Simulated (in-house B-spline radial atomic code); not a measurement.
# Ir⁷²⁺: excited configurations

How much energy does it take to promote electrons of Ir⁷²⁺ to other shells? Each configuration is solved by itself and compared with the reference.

Program: in-house B-spline radial atomic code version 1. Level of theory: Dirac-Hartree-Fock, average of configuration, Fermi nucleus, basis-set limit. These are calculated values, not measurements, unless marked.

**1. Starting point**

* element: iridium (Z = 77)
* charge: +72
* electrons: 5
* configuration: [He] 2s2 2p1
* Hamiltonian: Dirac-Coulomb
* nucleus: Fermi, rms radius 5.403 fm

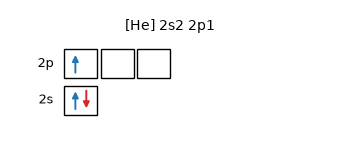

Occupation of the outer shells (arrows by Hund's rule).

The boxes draw the filling by Hund's rule, which heavy ions in jj coupling don't follow; these runs average over all states of the configuration.

The run's settings:

```ini
Z = 77
electrons = 5.0
configuration = [He] 2s2 2p1
hamiltonian = dirac
method = hf
spin_polarised = False
nucleus = fermi
rms_radius = 5.4032
mass_number = 193
atomic_mass = 192.962923753
speed_of_light = 137.035999084
```

This reference run was done before. Its total energy is -8722.758149 hartree, and its levels are (the highest eight at most):

```csv
orbital,occupation,energy (eV),<r> (bohr)
1s1/2,2,-85284.1,0.01737
2s1/2,2,-20910.5,0.07025
2p1/2,0.333333,-20688.7,0.05750
2p3/2,0.666667,-18905.4,0.06502
```

**2. Run with [He] 2s2 3d1**

Settings: those of step 1 with these lines changed.

```diff
@@ -2,3 +2,3 @@
 electrons = 5.0
-configuration = [He] 2s2 2p1
+configuration = [He] 2s2 3d1
 hamiltonian = dirac
```

Results of the run (chosen fields of its result record, rounded):

```text
{
  "status": "converged",
  "scf [iteration, energy, orbital gradient]": [
    [1, -8301.00110108, 10.8],
    [2, -8307.91805394, 0.0379],
    [3, -8307.91816421, 0.0192],
    [4, -8307.91819236, 0.00977],
    [5, -8307.91820201, 0.000166],
    [6, -8307.91820201, 7e-07]
  ],
  "energy [hartree]": {"total": -8307.91820201, "kinetic": 10036.3430669, "nuclear": -18514.5139662, "coulomb": 243.07548852, "exact_exchange": -72.8227912381},
  "breit [hartree]": {"gaunt": 8.389118, "retardation": -0.1933798, "frequency_dependence": 0.02193726},
  "qed [hartree]": {"self_energy": 15.10443, "uehling": -3.091138, "wichmann_kroll": 0.1296752},
  "recoil [hartree]": 0.02361882,
  "total_with_corrections [hartree]": -8287.53394002,
  "orbitals [hartree, bohr; first row names the columns]": [
    ["name", "occ", "eps", "<r>"],
    ["1s1/2", 2.0, -3144.9639, 0.017355],
    ["2s1/2", 2.0, -773.00014, 0.070027],
    ["3d3/2", 0.4, -304.79755, 0.13736],
    ["3d5/2", 0.6, -299.69729, 0.14098]
  ],
  "sum_r [bohr^k]": {"-1": 240.4852, "1": 0.314295, "2": 0.03485676},
  "energy_minus_base [hartree]": 414.839947,
  "energy_minus_base_with_corrections [hartree]": 413.948796
}
```

It took 0.22 s on 1 thread, shared host.

energy_minus_base is the energy less that of the reference run.

**3. Run with [He] 2s2 4s1**

Settings: those of step 2 with these lines changed.

```diff
@@ -2,3 +2,3 @@
 electrons = 5.0
-configuration = [He] 2s2 3d1
+configuration = [He] 2s2 4s1
 hamiltonian = dirac
```

From the record:

```text
{
  "status": "converged",
  "scf [iteration, energy, orbital gradient]": [
    [1, -8180.59212546, 11.0],
    [2, -8187.53430588, 0.0211],
    [3, -8187.53432043, 0.0106],
    [4, -8187.53432408, 0.00529],
    [5, -8187.5343253, 1.72e-05],
    [6, -8187.5343253, 6.06e-08]
  ],
  "energy [hartree]": {"total": -8187.5343253, "kinetic": 9936.0760029, "nuclear": -18279.0336515, "coulomb": 228.238244281, "exact_exchange": -72.8149210339},
  "breit [hartree]": {"gaunt": 8.449545, "retardation": -0.2007963, "frequency_dependence": 0.02169692},
  "qed [hartree]": {"self_energy": 15.22834, "uehling": -3.115534, "wichmann_kroll": 0.1306665},
  "recoil [hartree]": 0.02327658,
  "total_with_corrections [hartree]": -8166.9971277,
  "orbitals [hartree, bohr; first row names the columns]": [
    ["name", "occ", "eps", "<r>"],
    ["1s1/2", 2.0, -3148.7039, 0.017355],
    ["2s1/2", 2.0, -776.67564, 0.069968],
    ["4s1/2", 1.0, -181.35188, 0.30065]
  ],
  "sum_r [bohr^k]": {"-1": 237.4273, "1": 0.4752991, "2": 0.1146257},
  "energy_minus_base [hartree]": 535.223824,
  "energy_minus_base_with_corrections [hartree]": 534.485609
}
```

It took 0.16 s on 1 thread, shared host.

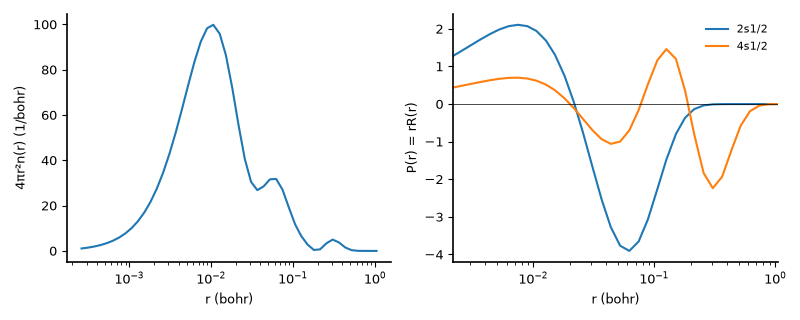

Radial density (left) and the radial functions of 2s1/2, 4s1/2 (right).

Clear maxima of the radial density (full grid of the record): 0.011, 0.062, 0.30 bohr.

**4. Configuration [He] 2s1 2p1 5d1**

Settings: those of step 3 with these lines changed.

```diff
@@ -2,3 +2,3 @@
 electrons = 5.0
-configuration = [He] 2s2 4s1
+configuration = [He] 2s1 2p1 5d1
 hamiltonian = dirac
```

From the record:

```text
{
  "status": "converged",
  "scf [iteration, energy, orbital gradient]": [
    [1, -8055.55765774, 13.7],
    [2, -8062.74863041, 0.0768],
    [3, -8062.74889679, 0.0381],
    [4, -8062.74896234, 0.0189],
    [5, -8062.74898373, 0.000169],
    [6, -8062.74898373, 2.68e-07]
  ],
  "energy [hartree]": {"total": -8062.74898373, "kinetic": 9669.45468404, "nuclear": -17885.1346096, "coulomb": 212.520998154, "exact_exchange": -59.5900563478},
  "breit [hartree]": {"gaunt": 8.539067, "retardation": -0.3129755, "frequency_dependence": -0.05298145},
  "qed [hartree]": {"self_energy": 14.16785, "uehling": -2.896836, "wichmann_kroll": 0.1218152},
  "recoil [hartree]": 0.02136177,
  "total_with_corrections [hartree]": -8043.161685,
  "orbitals [hartree, bohr; first row names the columns]": [
    ["name", "occ", "eps", "<r>"],
    ["1s1/2", 2.0, -3148.4682, 0.017365],
    ["2s1/2", 1.0, -778.465, 0.069966],
    ["2p1/2", 0.33333, -770.18559, 0.057231],
    ["2p3/2", 0.66667, -703.91566, 0.064711],
    ["5d3/2", 0.4, -109.07413, 0.45952],
    ["5d5/2", 0.6, -107.96908, 0.46487]
  ],
  "sum_r [bohr^k]": {"-1": 232.309, "1": 0.6296435, "2": 0.2548151},
  "energy_minus_base [hartree]": 660.009166,
  "energy_minus_base_with_corrections [hartree]": 658.321052
}
```

It took 0.38 s on 1 thread, shared host.

**5. [He] 2s2 5f1**

Settings: those of step 4 with these lines changed.

```diff
@@ -2,3 +2,3 @@
 electrons = 5.0
-configuration = [He] 2s1 2p1 5d1
+configuration = [He] 2s2 5f1
 hamiltonian = dirac
```

From the record:

```text
{
  "status": "converged",
  "scf [iteration, energy, orbital gradient]": [
    [1, -8106.64960506, 10.8],
    [2, -8113.63724536, 0.0433],
    [3, -8113.63732746, 0.0219],
    [4, -8113.63734837, 0.0111],
    [5, -8113.63735552, 0.000128],
    [6, -8113.63735552, 5.83e-07]
  ],
  "energy [hartree]": {"total": -8113.63735552, "kinetic": 9835.27823971, "nuclear": -18098.7607954, "coulomb": 222.235489515, "exact_exchange": -72.3902893535},
  "breit [hartree]": {"gaunt": 8.350686, "retardation": -0.1852287, "frequency_dependence": 0.02017445},
  "qed [hartree]": {"self_energy": 15.10272, "uehling": -3.091922, "wichmann_kroll": 0.1297067},
  "recoil [hartree]": 0.0230665,
  "total_with_corrections [hartree]": -8093.28815443,
  "orbitals [hartree, bohr; first row names the columns]": [
    ["name", "occ", "eps", "<r>"],
    ["1s1/2", 2.0, -3150.3746, 0.017355],
    ["2s1/2", 2.0, -777.79408, 0.069959],
    ["5f5/2", 0.42857, -107.75266, 0.42474],
    ["5f7/2", 0.57143, -107.23148, 0.42749]
  ],
  "sum_r [bohr^k]": {"-1": 235.0858, "1": 0.6009372, "2": 0.2189016},
  "energy_minus_base [hartree]": 609.120794,
  "energy_minus_base_with_corrections [hartree]": 608.194582
}
```

It took 0.22 s on 1 thread, shared host.

**6. Configuration [He] 2s2 5s1**

Settings: those of step 5 with these lines changed.

```diff
@@ -2,3 +2,3 @@
 electrons = 5.0
-configuration = [He] 2s2 5f1
+configuration = [He] 2s2 5s1
 hamiltonian = dirac
```

From the record:

```text
{
  "status": "converged",
  "scf [iteration, energy, orbital gradient]": [
    [1, -8113.54032766, 10.9],
    [2, -8120.50525642, 0.0201],
    [3, -8120.50527431, 0.0101],
    [4, -8120.50527883, 0.00509],
    [5, -8120.50528035, 3.45e-05],
    [6, -8120.50528035, 1.24e-07]
  ],
  "energy [hartree]": {"total": -8120.50528035, "kinetic": 9855.37130845, "nuclear": -18125.2315639, "coulomb": 221.938466887, "exact_exchange": -72.5834917869},
  "breit [hartree]": {"gaunt": 8.399179, "retardation": -0.1928891, "frequency_dependence": 0.02094222},
  "qed [hartree]": {"self_energy": 15.1659, "uehling": -3.103826, "wichmann_kroll": 0.1301902},
  "recoil [hartree]": 0.02308602,
  "total_with_corrections [hartree]": -8100.06269376,
  "orbitals [hartree, bohr; first row names the columns]": [
    ["name", "occ", "eps", "<r>"],
    ["1s1/2", 2.0, -3150.3669, 0.017355],
    ["2s1/2", 2.0, -778.04682, 0.069961],
    ["5s1/2", 1.0, -114.32278, 0.4776]
  ],
  "sum_r [bohr^k]": {"-1": 235.4298, "1": 0.6522326, "2": 0.2686603},
  "energy_minus_base [hartree]": 602.252869,
  "energy_minus_base_with_corrections [hartree]": 601.420043
}
```

Wall time 0.11 s (1 thread, shared host).

**7. Energies above the reference**

| net move | configuration | energy above the reference (eV) | with Breit, QED, recoil (eV) | largest <r> (bohr) |
| --- | --- | --- | --- | --- |
| 2p → 3d | [He] 2s2 3d1 | 11288.4 | 11264.1 | 0.141 |
| 2p → 4s | [He] 2s2 4s1 | 14564.2 | 14544.1 | 0.301 |
| 2p → 5s | [He] 2s2 5s1 | 16388.1 | 16365.5 | 0.478 |
| 2p → 5f | [He] 2s2 5f1 | 16575.0 | 16549.8 | 0.427 |
| 2s → 5d | [He] 2s1 2p1 5d1 | 17959.8 | 17913.8 | 0.465 |

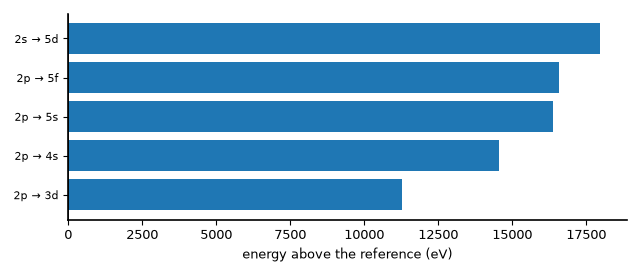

Energy of each configuration above the reference.

Quantum defects of the promoted electron, δ = n − ζ/√(−2ε) with ζ = 73 and ε its orbital energy in hartree:

| promotion | δ |
| --- | --- |
| 2p → 3d | 0.028 |
| 2p → 4s | 0.167 |
| 2p → 5s | 0.172 |
| 2p → 5f | 0.020 |
| 2s → 5d | 0.042 |

**Reading.** The lowest of them is 2p → 3d at 11288.4 eV and the highest 2s → 5d at 17959.8 eV. Of those tabulated, the defect is largest for 5s (0.17) and least for 5f (0.02); at this charge much of the defect is relativistic. These are averages over configurations, without correlation, not spectroscopic levels.
